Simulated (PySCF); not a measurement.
**GeS (germanium sulfide (GeS)) at PBE/STO-6G**

Aim: the vertical ionisation energy of GeS (germanium sulfide (GeS)) at PBE/STO-6G, from 2 runs. The job is set up through a Python script.

Program for the calculation: PySCF 2.14.0.

## 1. The structure to begin with

GeS: 2 atoms, total charge 0, spin state singlet. SMILES: `[S+]#[Ge-]`. The bond length is the measured one.

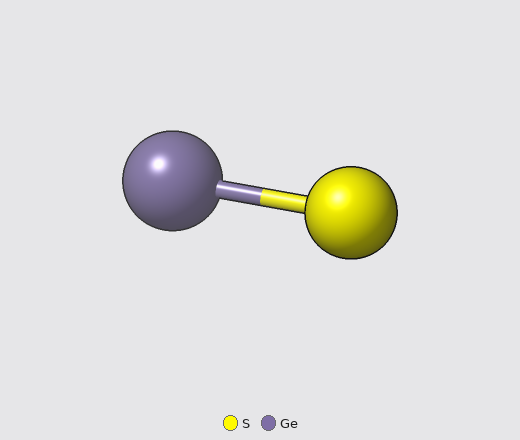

Viewed from a chosen angle; sulfur yellow, germanium purple.

## 2. The energy at PBE/STO-6G

geometry.xyz

```xyz
2

S      0.000000     0.000000     0.000000
Ge     0.000000     0.000000     2.012086
```

calc.py

```python
# germanium sulfide (GeS)
from pyscf import gto, dft

molecule = gto.Mole()
molecule.atom = 'geometry.xyz'
molecule.verbose = 4
molecule.max_memory = 1860
molecule.charge = 0
molecule.spin = 0
molecule.basis = 'sto-6g'
molecule.build()

mf = dft.RKS(molecule)
mf.xc = 'pbe'
mf.grids.level = 5
mf.conv_tol = 1e-10
mf.kernel()
if not mf.converged:
    mf = mf.newton().run(mf.mo_coeff, mf.mo_occ)

e_tot = mf.e_tot
print('E(%s) = %.9f' % ('PBE', e_tot))
```

Command:

```sh
$ OMP_NUM_THREADS=1 python calc.py
```

Log:

```text
PySCF version 2.14.0

[INPUT] num. atoms = 2
[INPUT] num. electrons = 48
[INPUT] charge = 0
[INPUT] spin (= nelec alpha-beta = 2S) = 0
[INPUT] symmetry False subgroup None
[INPUT] Mole.unit = angstrom
[INPUT] Symbol           X                Y                Z      unit          X                Y                Z       unit  Magmom
[INPUT]  1 S      0.000000000000   0.000000000000   0.000000000000 AA    0.000000000000   0.000000000000   0.000000000000 Bohr   0.0
[INPUT]  2 Ge     0.000000000000   0.000000000000   2.012086000000 AA    0.000000000000   0.000000000000   3.802291479072 Bohr   0.0

nuclear repulsion = 134.655641951209
number of shells = 13
number of NR pGTOs = 162
number of NR cGTOs = 27
basis = sto-6g
ecp = {}

******** <class 'pyscf.dft.rks.RKS'> ********
method = RKS
initial guess = minao
damping factor = 0
level_shift factor = 0
DIIS = <class 'pyscf.scf.diis.CDIIS'>
diis_start_cycle = 1
diis_space = 8
diis_damp = 0
SCF conv_tol = 1e-10
SCF conv_tol_grad = None
SCF max_cycles = 50
direct_scf = True
direct_scf_tol = 1e-13
XC library pyscf.dft.libxc version 7.0.0
    S. Lehtola, C. Steigemann, M. J.T. Oliveira, and M. A.L. Marques.,  SoftwareX 7, 1–5 (2018)
XC functionals = pbe
    J. P. Perdew, K. Burke, and M. Ernzerhof.,  Phys. Rev. Lett. 77, 3865 (1996)
    J. P. Perdew, K. Burke, and M. Ernzerhof.,  Phys. Rev. Lett. 78, 1396 (1997)
    J. P. Perdew, K. Burke, and M. Ernzerhof.,  Phys. Rev. Lett. 77, 3865 (1996)
    J. P. Perdew, K. Burke, and M. Ernzerhof.,  Phys. Rev. Lett. 78, 1396 (1997)
radial grids:
    Treutler-Ahlrichs [JCP 102, 346 (1995); DOI:10.1063/1.469408] (M4) radial grids

becke partition: Becke, JCP 88, 2547 (1988); DOI:10.1063/1.454033
pruning grids: <function nwchem_prune>
grids dens level: 5
symmetrized grids: False
atomic radii adjust function: <function treutler_atomic_radii_adjust>
small_rho_cutoff = 0
Set gradient conv threshold to 1e-05
Initial guess from minao.
tot grids = 87784
init E= -2460.009402098
  HOMO = -0.443857210461139  LUMO = -0.304127475583617  gap/eV = 3.80224
cycle= 1 E= -2461.67024874067  delta_E= -1.66  |g|= 0.689  |ddm|= 2.42

WARN: HOMO 0.326641738896989 == LUMO 0.326662670405998

cycle= 2 E= -2449.57917818295  delta_E= 12.1  |g|= 4.78  |ddm|= 6.41
  HOMO = 0.0256935921230206  LUMO = 0.062914764362781  gap/eV = 1.01284
cycle= 3 E= -2461.40460416702  delta_E= -11.8  |g|= 0.746  |ddm|= 5.76
  HOMO = 0.011796850500869  LUMO = 0.045229135494063  gap/eV = 0.90974
cycle= 4 E= -2461.54971391306  delta_E= -0.145  |g|= 0.665  |ddm|= 3.29
  HOMO = -0.0410826746064041  LUMO = 0.0289333114207786  gap/eV = 1.90523
cycle= 5 E= -2461.71681458785  delta_E= -0.167  |g|=  0.6  |ddm|= 1.33
  HOMO = -0.0380654261234902  LUMO = 0.0293973072191571  gap/eV = 1.83575
cycle= 6 E= -2461.71303861099  delta_E= 0.00378  |g|= 0.609  |ddm|= 0.0198
  HOMO = 0.00881492184312049  LUMO = 0.0324287898385723  gap/eV = 0.64257
cycle= 7 E= -2461.71961396173  delta_E= -0.00658  |g|= 0.478  |ddm|= 1.16
  HOMO = 0.0118135100420433  LUMO = 0.0325893676483556  gap/eV = 0.56534
cycle= 8 E= -2461.64636063982  delta_E= 0.0733  |g|= 0.653  |ddm|= 0.257
  HOMO = -0.00638737609719863  LUMO = 0.0240284033812063  gap/eV = 0.82766
cycle= 9 E= -2461.83535453273  delta_E= -0.189  |g|= 0.144  |ddm|=  1.2
  HOMO = -0.0192132935404646  LUMO = 0.0222875115057829  gap/eV = 1.12929
cycle= 10 E= -2461.84530694569  delta_E= -0.00995  |g|= 0.0372  |ddm|=  0.5
  HOMO = -0.0161208231566211  LUMO = 0.0229339085879516  gap/eV = 1.06273
cycle= 11 E= -2461.8464050558  delta_E= -0.0011  |g|= 0.00435  |ddm|= 0.158
  HOMO = -0.0155745811033175  LUMO = 0.0230255746512568  gap/eV = 1.05036
cycle= 12 E= -2461.84641103036  delta_E= -5.97e-06  |g|= 0.00127  |ddm|= 0.00972
  HOMO = -0.0154011111025333  LUMO = 0.0230569659872816  gap/eV = 1.04650
cycle= 13 E= -2461.84641243006  delta_E= -1.4e-06  |g|= 0.000246  |ddm|= 0.00513
  HOMO = -0.0153888532480574  LUMO = 0.0230597625608304  gap/eV = 1.04624
cycle= 14 E= -2461.84641246535  delta_E= -3.53e-08  |g|= 9.29e-06  |ddm|= 0.000669
  HOMO = -0.0153873661583811  LUMO = 0.0230599294730398  gap/eV = 1.04620
cycle= 15 E= -2461.8464124654  delta_E= -5.41e-11  |g|= 2.25e-07  |ddm|= 3.3e-05
  HOMO = -0.0153875969204024  LUMO = 0.0230598989661375  gap/eV = 1.04621
Extra cycle  E= -2461.8464124654  delta_E= -4.55e-13  |g|= 1.19e-06  |ddm|= 3.3e-06
converged SCF energy = -2461.8464124654
E(PBE) = -2461.846412465
```

Run time: 4.2 s. Hardware: 1 thread of Arm Neoverse V1, shared host; peak memory 0.21 GiB.

## 3. The doublet cation at the same level

input.xyz

```xyz
2
GeS
S      0.000000     0.000000     0.000000
Ge     0.000000     0.000000     2.012086
```

input.py

```python
from pyscf import gto, dft

mol = gto.M(
    atom='input.xyz',
    charge=1,
    max_memory=1860,
    spin=1,
    verbose=3,
    basis='sto-6g',
)

ks = dft.UKS(mol)
ks.xc = 'pbe'
ks.conv_tol = 1e-10
ks.grids.level = 5
ks.kernel()
if not ks.converged:
    ks = ks.newton().run(ks.mo_coeff, ks.mo_occ)

e_tot = ks.e_tot
print('Final energy', e_tot)
```

Command:

```sh
$ OMP_NUM_THREADS=1 python input.py
```

Log:

```text
WARN: HOMO -0.443857210461138 >= LUMO -0.443857210461132

converged SCF energy = -2461.59137627564  <S^2> = 0.75473015  2S+1 = 2.0047246
Final energy -2461.591376275642
```

Wall time 6 s (1 thread of Arm Neoverse V1, shared host); peak memory 0.21 GiB.

## 4. Summary of results

At PBE/STO-6G:

| quantity | value |
| --- | --- |
| singlet GeS: total energy | -2461.84641 Eh |
| singlet GeS: dipole moment | 0.16 D |
| singlet GeS: HOMO energy | -0.42 eV |
| singlet GeS: LUMO energy | 0.63 eV |
| singlet GeS: HOMO–LUMO gap | 1.05 eV |
| doublet cation: total energy | -2461.59138 Eh |
| doublet cation: HOMO energy (highest over α and β) | -12.15 eV |
| doublet cation: LUMO energy (lowest over α and β) | -11.69 eV |
| doublet cation: ⟨S²⟩ | 0.755 |
| vertical ionisation energy (to the doublet cation) | 6.940 eV |

**Reading.** The vertical ionisation energy comes to 6.94 eV (670 kJ/mol). The negative HOMO energy of the first species, 0.42 eV, lies 6.52 eV below that difference. In a minimal basis such a difference can be off by several eV, whatever the method.
